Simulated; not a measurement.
# The crystal structure of Rb₂TeI₆

Rb₂TeI₆ (space group P4/mnc, No. 128), with a = 7.671 Å and c = 11.952 Å. This is the relaxed structure, by LDA.

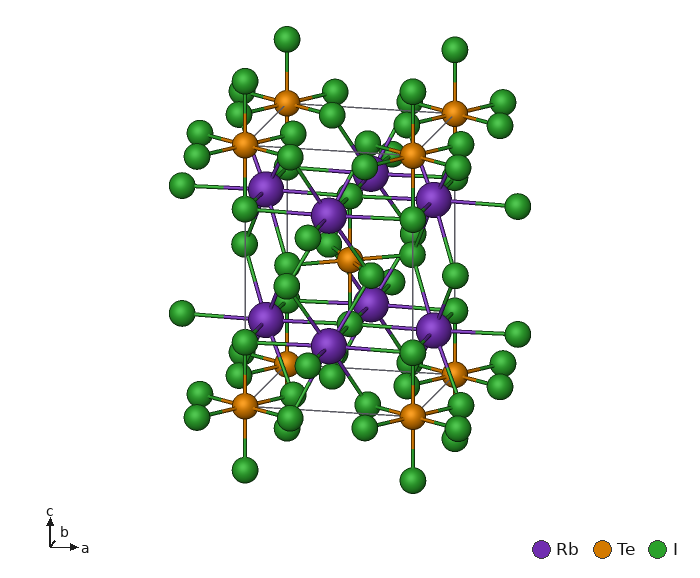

Thin lines mark the conventional cell. Atoms beyond the cell are drawn where they complete the neighbours of those inside.

Each Rb has eight I neighbours, four at 3.65 Å and four at 3.84 Å. Each Te has six I neighbours, 2.92–2.93 Å away, at the corners of a regular octahedron. No two TeI₆ octahedra have an atom in common. The bonds link all atoms into one three-dimensional net.

With 2 formula units in a cell of 703.2 Å³ the density is 5.01 g/cm³. The run says nothing on whether this crystal structure is the stable one.

Cost of the run (cell relaxation, LDA, Rb2TeI6, 18 atoms, k-mesh 4×4×3, cutoff 420 eV): 2.7 min of wall time on 4 threads of Arm Neoverse V1, shared host.
